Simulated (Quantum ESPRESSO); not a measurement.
**Bands by layer and vacuum level of monolayer T-PtS2, strain -3 %**

How far below the vacuum do the levels of monolayer T-PtS2, strain -3 % lie, and where along the normal do they sit? Spin–orbit coupling is left out of the bands unless a step names it.

Calculated with Quantum ESPRESSO 7.5; DFT, PBEsol, plane waves, ultrasoft GBRV pseudopotentials, scalar-relativistic.

### Step 1. The starting structure

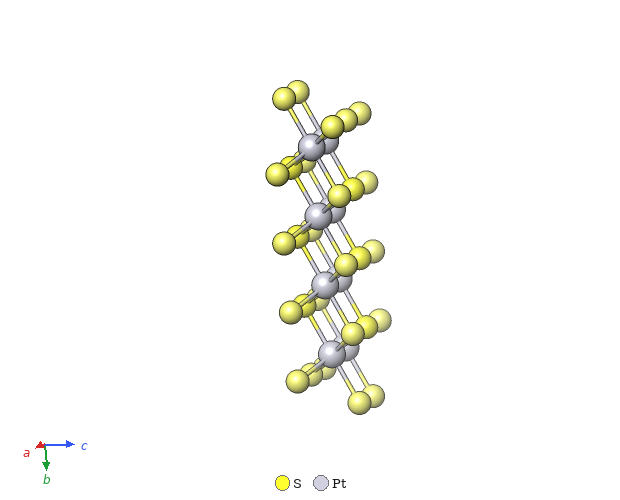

Start, viewed from the side, with the c axis across the page; sulfur yellow, platinum light grey. 1×3×1 cells are drawn. Some periodic images of atoms are drawn too.

The cell holds 3 atoms: 2 S and 1 Pt. Its edges and angles: a = 3.437 Å, b = 3.437 Å, c = 17.288 Å, α = 90.0°, β = 90.0°, γ = 120.0°. It derives from PtS2. How the cell was made: sheets cut from a layered crystal; 1 sheet; biaxial strain (%): -3. Regions: L1, 1 atom (1 S); L2, 1 atom (1 Pt); L3, 1 atom (1 S). Vacuum lies along c.

### Step 2. Relaxation

The cut or typed positions aren't at rest, and spectra shift with geometry, so the relaxation comes first. A dispersion term is on.

The input, relax.in:

```
&control
  calculation = 'relax'
  prefix = 'pes'
  outdir = './tmp'
  pseudo_dir = './pp'
  tprnfor = .true.
  nstep = 45
  forc_conv_thr = 0.00117
/
&system
  ibrav = 0
  nat = 3
  ntyp = 2
  ecutwfc = 40.0
  ecutrho = 200.0
  occupations = 'smearing'
  nbnd = 22
  smearing = 'fd'
  degauss = 0.00147
  vdw_corr = 'dft-d3'
  dftd3_version = 4
/
&electrons
  conv_thr = 1.8e-08
  mixing_beta = 0.3
  electron_maxstep = 120
  mixing_mode = 'local-TF'
/
&ions
/
ATOMIC_SPECIES
S 32.0600 s_pbesol_v1.4.uspp.F.UPF
Pt 195.0840 pt_pbesol_v1.4.uspp.F.UPF
CELL_PARAMETERS angstrom
 3.436904000 0.000000000 0.000000000
 -1.718452000 2.976446175 0.000000000
 0.000000000 0.000000000 17.287615200
ATOMIC_POSITIONS crystal
S 0.333333333 0.666666667 0.566163412
Pt 0.000000000 0.000000000 0.500000000
S 0.666666667 0.333333333 0.433836588
K_POINTS automatic
6 6 1 0 0 0
```

The run is started by

```console
$ OMP_NUM_THREADS=1 mpirun -n 4 pw.x -nk 4 -in relax.in > relax.out
```

The program printed:

```text
Program PWSCF v.7.5 starts

     This program is part of the open-source Quantum ESPRESSO suite
     for quantum simulation of materials; please cite
         "P. Giannozzi et al., J. Phys.:Condens. Matter 21 395502 (2009);
         "P. Giannozzi et al., J. Phys.:Condens. Matter 29 465901 (2017);
         "P. Giannozzi et al., J. Chem. Phys. 152 154105 (2020);
          URL
     in publications or presentations arising from this work. More details at

     Parallel version (MPI & OpenMP), running on       4 processor cores
     Number of MPI processes:                 4
     Threads/MPI process:                     1

     MPI processes distributed on     1 nodes
     6398 MiB available memory on the printing compute node when the environment starts

     Current dimensions of program PWSCF are:
     Max number of different atomic species (ntypx) = 10
     Max number of k-points (npk) =  40000
     Max angular momentum in pseudopotentials (lmaxx) =  4
     Message from routine setup:
     using ibrav=0 with symmetry is DISCOURAGED, use correct ibrav instead

     K-points division:     npool     =       4
     Subspace diagonalization in iterative solution of the eigenvalue problem:
     a serial algorithm will be used

     G-vector sticks info
     --------------------
     sticks:   dense  smooth     PW     G-vecs:    dense   smooth      PW
     Sum         583     463    139                57141    40697    6775

     Using Slab Decomposition

     bravais-lattice index     =            0
     lattice parameter (alat)  =       6.4948  a.u.
     unit-cell volume          =    1193.4305 (a.u.)^3
     number of atoms/cell      =            3
     number of atomic types    =            2
     number of electrons       =        28.00
     number of Kohn-Sham states=           22
     kinetic-energy cutoff     =      40.0000  Ry
     charge density cutoff     =     200.0000  Ry
     scf convergence threshold =      1.8E-08
     mixing beta               =       0.3000
     number of iterations used =            8  local-TF  mixing
     energy convergence thresh.=      1.0E-04
     force convergence thresh. =      1.2E-03
     Exchange-correlation= SLA  PW   PSX  PSC
                           (   1   4  10   8   0   0   0)
     nstep                     =           45

     celldm(1)=   6.494807  celldm(2)=   0.000000  celldm(3)=   0.000000
     celldm(4)=   0.000000  celldm(5)=   0.000000  celldm(6)=   0.000000

     crystal axes: (cart. coord. in units of alat)
               a(1) = (   1.000000   0.000000   0.000000 )
               a(2) = (  -0.500000   0.866025   0.000000 )
               a(3) = (   0.000000   0.000000   5.029997 )

     reciprocal axes: (cart. coord. in units 2 pi/alat)
               b(1) = (  1.000000  0.577350 -0.000000 )
               b(2) = (  0.000000  1.154701  0.000000 )
               b(3) = (  0.000000 -0.000000  0.198807 )

     PseudoPot. # 1 for S  read from file:
     ./pp/s_pbesol_v1.4.uspp.F.UPF
     Pseudo is Ultrasoft + core correction, Zval =  6.0
     Generated by new atomic code, or converted to UPF format
     Using radial grid of  907 points,  6 beta functions with:
                l(1) =   0
                l(2) =   0
                l(3) =   1
                l(4) =   1
                l(5) =   2
                l(6) =   2
     Q(r) pseudized with  8 coefficients,  rinner =    1.300   1.300   1.300
                                                       1.300   1.300

     PseudoPot. # 2 for Pt read from file:
     ./pp/pt_pbesol_v1.4.uspp.F.UPF
     Pseudo is Ultrasoft + core correction, Zval = 16.0
     Generated by new atomic code, or converted to UPF format
     Using radial grid of  985 points,  6 beta functions with:
                l(1) =   0
                l(2) =   0
                l(3) =   1
                l(4) =   1
                l(5) =   2
                l(6) =   2
     Q(r) pseudized with  8 coefficients,  rinner =    1.300   1.300   1.300
                                                       1.300   1.300

     atomic species   valence    mass     pseudopotential
     S                 6.00    32.06000     S ( 1.00)
     Pt               16.00   195.08400     Pt( 1.00)

     12 Sym. Ops., with inversion, found

   Cartesian axes

     site n.     atom                  positions (alat units)
         1        S      tau(   1) = (  -0.0000000   0.5773503   2.8478000  )
         2        Pt     tau(   2) = (   0.0000000   0.0000000   2.5149983  )
         3        S      tau(   3) = (   0.5000000   0.2886751   2.1821965  )

     --------------------------------------------
     DFT-D3 Dispersion Correction (3-body terms):
     --------------------------------------------
       Reference C6 values for interpolation:

         atom   Coordination number   C6
         S          0.000           268.01
         S          0.995           261.99
         S          1.990           251.62
         Pt         0.000           782.29
         Pt         1.919           692.72
         Pt         6.667           673.75

       Values used:

         atom   Coordination number  R0_AB[au]  C6      C8
         S          3.674            3.128    251.62  12327.25
         Pt         6.596            3.168    673.75  70061.90
         S          3.674            3.128    251.62  12327.25

         Molecular C6 ( Ry / a.u.^6 ) =      3322.79

     number of k points=     7  Fermi-Dirac smearing, width (Ry)=  0.0015
                       cart. coord. in units 2pi/alat
        k(    1) = (   0.0000000   0.0000000   0.0000000), wk =   0.0555556
        k(    2) = (   0.0000000   0.1924501   0.0000000), wk =   0.3333333
        k(    3) = (   0.0000000   0.3849002   0.0000000), wk =   0.3333333
        k(    4) = (   0.0000000  -0.5773503   0.0000000), wk =   0.1666667
        k(    5) = (   0.1666667   0.2886751   0.0000000), wk =   0.3333333
        k(    6) = (   0.1666667   0.4811252   0.0000000), wk =   0.6666667
        k(    7) = (   0.3333333   0.5773503   0.0000000), wk =   0.1111111

     Dense  grid:    57141 G-vectors     FFT dimensions: (  30,  30, 150)

     Smooth grid:    40697 G-vectors     FFT dimensions: (  27,  27, 135)

     Estimated max dynamical RAM per process >      88.11 MB

     Estimated total dynamical RAM >     310.60 MB

     Initial potential from superposition of free atoms

     starting charge      27.4999, renormalised to      28.0000

     negative rho (up, down):  1.813E-01 0.000E+00
     Starting wfcs are   20 randomized atomic wfcs +    2 random wfcs

     total cpu time spent up to now is        0.8 secs

[...]
convergence has been achieved in  10 iterations

[...]
Forces acting on atoms (cartesian axes, Ry/au):

     atom    1 type  1   force =     0.00000000    0.00000000    0.00154120
     atom    2 type  2   force =    -0.00000000    0.00000000    0.00000000
     atom    3 type  1   force =    -0.00000000    0.00000000   -0.00154120

     Total force =     0.002180     Total SCF correction =     0.000055
     Energy error            =      1.8E-03 Ry
     Gradient error          =      1.5E-03 Ry/Bohr

     number of scf cycles    =   4
     number of bfgs steps    =   3

     energy             old  =    -258.7025663776 Ry
     energy             new  =    -258.7043373784 Ry

     CASE: energy            _new < energy            _old

     new trust radius        =       0.0050682019 bohr
     new conv_thr            =       0.0000000002 Ry

ATOMIC_POSITIONS (crystal)
S                0.3333333330        0.6666666670        0.5735315629
Pt              -0.0000000000        0.0000000000        0.5000000000
S                0.6666666670        0.3333333330        0.4264684371

     XML data file
     NEW-OLD atomic charge density approx. for the potential

[...]
per-process dynamical memory:    51.3 Mb

     Self-consistent Calculation

     iteration #  1     ecut=    40.00 Ry     beta= 0.30
[...]
Threshold (ethr) on eigenvalues was too large:
     Diagonalizing with lowered threshold

     Davidson diagonalization with overlap
     ethr =  1.02E-08,  avg # of iterations =  4.6

[...]
total cpu time spent up to now is       47.2 secs

     total energy              =    -258.70434569 Ry
     estimated scf accuracy    <       0.00000131 Ry

     iteration #  2     ecut=    40.00 Ry     beta= 0.30
     Davidson diagonalization with overlap
     ethr =  4.68E-09,  avg # of iterations =  1.0

     negative rho (up, down):  1.715E-01 0.000E+00

     total cpu time spent up to now is       48.1 secs

     total energy              =    -258.70434547 Ry
     estimated scf accuracy    <       0.00000070 Ry

     iteration #  3     ecut=    40.00 Ry     beta= 0.30
     Davidson diagonalization with overlap
     ethr =  2.49E-09,  avg # of iterations =  2.0

     negative rho (up, down):  1.715E-01 0.000E+00

     total cpu time spent up to now is       49.0 secs

     total energy              =    -258.70434555 Ry
     estimated scf accuracy    <       0.00000005 Ry

     iteration #  4     ecut=    40.00 Ry     beta= 0.30
     Davidson diagonalization with overlap
     ethr =  1.73E-10,  avg # of iterations =  2.4

     negative rho (up, down):  1.715E-01 0.000E+00

     total cpu time spent up to now is       50.0 secs

     total energy              =    -258.70434556 Ry
     estimated scf accuracy    <       0.00000001 Ry

     iteration #  5     ecut=    40.00 Ry     beta= 0.30
     Davidson diagonalization with overlap
     ethr =  3.93E-11,  avg # of iterations =  2.3

     negative rho (up, down):  1.715E-01 0.000E+00

     total cpu time spent up to now is       50.9 secs

     total energy              =    -258.70434556 Ry
     estimated scf accuracy    <          5.9E-09 Ry

     iteration #  6     ecut=    40.00 Ry     beta= 0.30
     Davidson diagonalization with overlap
     ethr =  2.11E-11,  avg # of iterations =  2.0

     negative rho (up, down):  1.715E-01 0.000E+00

     total cpu time spent up to now is       51.9 secs

     total energy              =    -258.70434556 Ry
     estimated scf accuracy    <          1.1E-09 Ry

     iteration #  7     ecut=    40.00 Ry     beta= 0.30
     Davidson diagonalization with overlap
     ethr =  4.02E-12,  avg # of iterations =  2.0

     negative rho (up, down):  1.715E-01 0.000E+00

     total cpu time spent up to now is       52.8 secs

     total energy              =    -258.70434555 Ry
     estimated scf accuracy    <          8.0E-10 Ry

     iteration #  8     ecut=    40.00 Ry     beta= 0.30
     Davidson diagonalization with overlap
     ethr =  2.84E-12,  avg # of iterations =  2.0

     negative rho (up, down):  1.715E-01 0.000E+00

     total cpu time spent up to now is       53.4 secs

     End of self-consistent calculation

          k = 0.0000 0.0000 0.0000 (  5165 PWs)   bands (ev):

[...]
4.1146   4.4199   4.9734   4.9969   6.6075   6.8418

          k = 0.0000 0.1925 0.0000 (  5125 PWs)   bands (ev):

[...]
4.7079   5.0267   5.6660   5.8132   6.7103   7.2458

          k = 0.0000 0.3849 0.0000 (  5097 PWs)   bands (ev):

[...]
4.4377   6.0528   6.2615   6.4411   7.1540   7.9215

          k = 0.0000-0.5774 0.0000 (  5054 PWs)   bands (ev):

   -54.2749 -54.2504 -54.2279 -13.9738 -13.4239  -8.1437  -6.6086  -5.7793
    -5.4738  -3.5726  -3.4921  -3.2032  -2.9790  -2.9606   1.8383   1.8494
     4.1865   5.2212   6.9804   7.8943   8.3847   8.5840

          k = 0.1667 0.2887 0.0000 (  5105 PWs)   bands (ev):

   -54.2611 -54.2489 -54.2296 -14.6769 -13.5511  -6.9810  -6.8148  -6.1677
    -5.4466  -5.3178  -3.4700  -2.2123  -1.7239  -1.3342   0.7472   1.0986
     5.6187   5.7750   6.0448   6.6812   7.3332   7.7456

          k = 0.1667 0.4811 0.0000 (  5087 PWs)   bands (ev):

   -54.2708 -54.2546 -54.2279 -13.8884 -13.5493  -7.5953  -6.7915  -5.9293
    -5.2802  -5.0237  -3.4918  -3.3300  -2.6562  -1.7435   0.8374   1.6190
     5.0491   6.4815   7.1453   7.5781   8.1398   8.5941

          k = 0.3333 0.5774 0.0000 (  5094 PWs)   bands (ev):

   -54.2653 -54.2653 -54.2274 -13.5669 -13.5669  -6.9659  -6.8847  -6.8847
    -4.9785  -4.9785  -3.9006  -3.8615  -1.9739  -1.9739   0.9098   0.9098
     5.5657   7.5832   7.5832   8.2374   8.5814   9.1715

     the Fermi energy is    -0.6045 ev

!    total energy              =    -258.70434555 Ry
     estimated scf accuracy    <          9.2E-11 Ry
     smearing contrib. (-TS)   =      -0.00000000 Ry
     internal energy E=F+TS    =    -258.70434555 Ry

     The total energy is F=E-TS. E is the sum of the following terms:
     one-electron contribution =   -1003.21354885 Ry
     hartree contribution      =     505.07019270 Ry
     xc contribution           =     -73.40064164 Ry
     ewald contribution        =     312.88646094 Ry
     DFT-D3 Dispersion         =      -0.04680871 Ry

     convergence has been achieved in   8 iterations

     negative rho (up, down):  1.715E-01 0.000E+00

     Forces acting on atoms (cartesian axes, Ry/au):

     atom    1 type  1   force =     0.00000000    0.00000000    0.00006484
     atom    2 type  2   force =     0.00000000    0.00000000    0.00000000
     atom    3 type  1   force =     0.00000000    0.00000000   -0.00006484

     Total force =     0.000092     Total SCF correction =     0.000014
     SCF correction compared to forces is large: reduce conv_thr to get better values
     Energy error            =      8.2E-06 Ry
     Gradient error          =      6.5E-05 Ry/Bohr

     bfgs converged in   5 scf cycles and   4 bfgs steps
     (criteria: energy <  1.0E-04 Ry, force <  1.2E-03 Ry/Bohr)

     End of BFGS Geometry Optimization

     Final energy             =    -258.7043455529 Ry

     File ./tmp/pes.bfgs deleted, as requested
Begin final coordinates

ATOMIC_POSITIONS (crystal)
S                0.3333333330        0.6666666670        0.5735315629
Pt              -0.0000000000        0.0000000000        0.5000000000
S                0.6666666670        0.3333333330        0.4264684371
End final coordinates

     XML data file, charge density, pseudopotentials, collected wavefunctions

     Called by init_run:

     Called by electrons:

     Called by c_bands:

     Called by *egterg:

     Called by h_psi:
                                        0.00s GPU  (     426 calls)

     General routines

     Parallel routines

=------------------------------------------------------------------------------=
   JOB DONE.
=------------------------------------------------------------------------------=
```

The job ended after 54 s (4 MPI ranks of Arm Neoverse V1, shared host; 3.6 min of CPU time).

Step by step:

```
step  energy less that of the first step (eV)  largest force (eV/Å)
   1                                   0.0000                2.0054
   2                                  -0.1370                1.3195
   3                                  -0.2239                0.6014
   4                                  -0.2480                0.0396
   5                                  -0.2481                0.0017
```

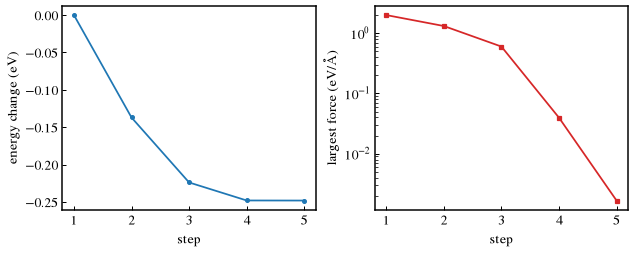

Energy and largest force along the relaxation.

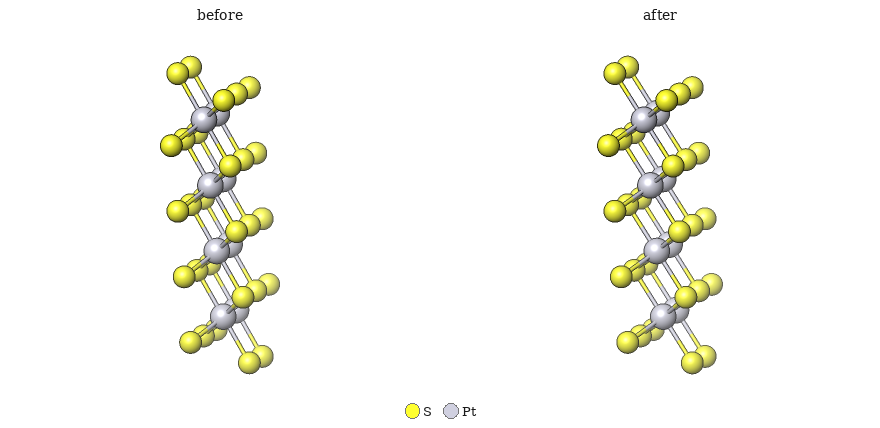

Before and after, at one scale.

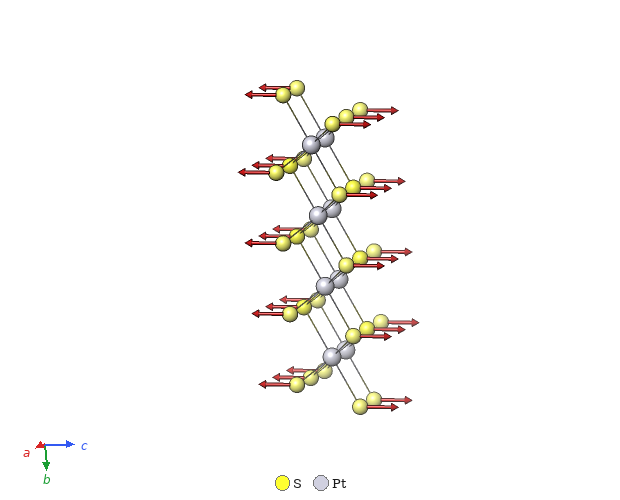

Displacements in the relaxation, exaggerated; the longest in the cell stands for 0.13 Å. 1×3×1 cells are drawn. Some periodic images of atoms are drawn too.

The atoms that moved most (Å):

```
atom     dx     dy      dz  length
  S1  0.000  0.000   0.127   0.127
  S3  0.000  0.000  -0.127   0.127
```

The relaxed structure:

```cif
data_structure
_symmetry_space_group_name_H-M 'P 1'
_symmetry_Int_Tables_number 1
_cell_length_a 3.4369
_cell_length_b 3.4369
_cell_length_c 17.2876
_cell_angle_alpha 90.000
_cell_angle_beta 90.000
_cell_angle_gamma 120.000
_cell_volume 176.85
loop_
_atom_site_label
_atom_site_type_symbol
_atom_site_fract_x
_atom_site_fract_y
_atom_site_fract_z
_atom_site_occupancy
S1 S 0.33333 0.66667 0.57353 1
Pt2 Pt 0.00000 0.00000 0.50000 1
S3 S 0.66667 0.33333 0.42647 1
```

A gap read on the k-mesh alone can miss the band edges.

This step gave:

```yaml
free_energy: -3519.8519 eV
fermi_energy: -0.6045 eV
gap_on_the_k_mesh: 2.058 eV
```

The relaxation ends 83 meV an atom lower, with a largest force of 0.0017 eV/Å.

[end of part 1 of 3]

[Logs are printed without paths, hosts, clocks, repeated set-up lines and the standing remarks that a program may print on its own settings, such as how far it seeks lower states.]

[Hosts, paths, dates, database ids (printed as entryN), source tags and the programs' standing remarks are cut or masked in the printed files.]

[Maps of the electrostatic potential energy from the unnamed code leave out the sawtooth potential of an applied field or a dipole correction, so their vacuum need not be flat; work functions include it.]
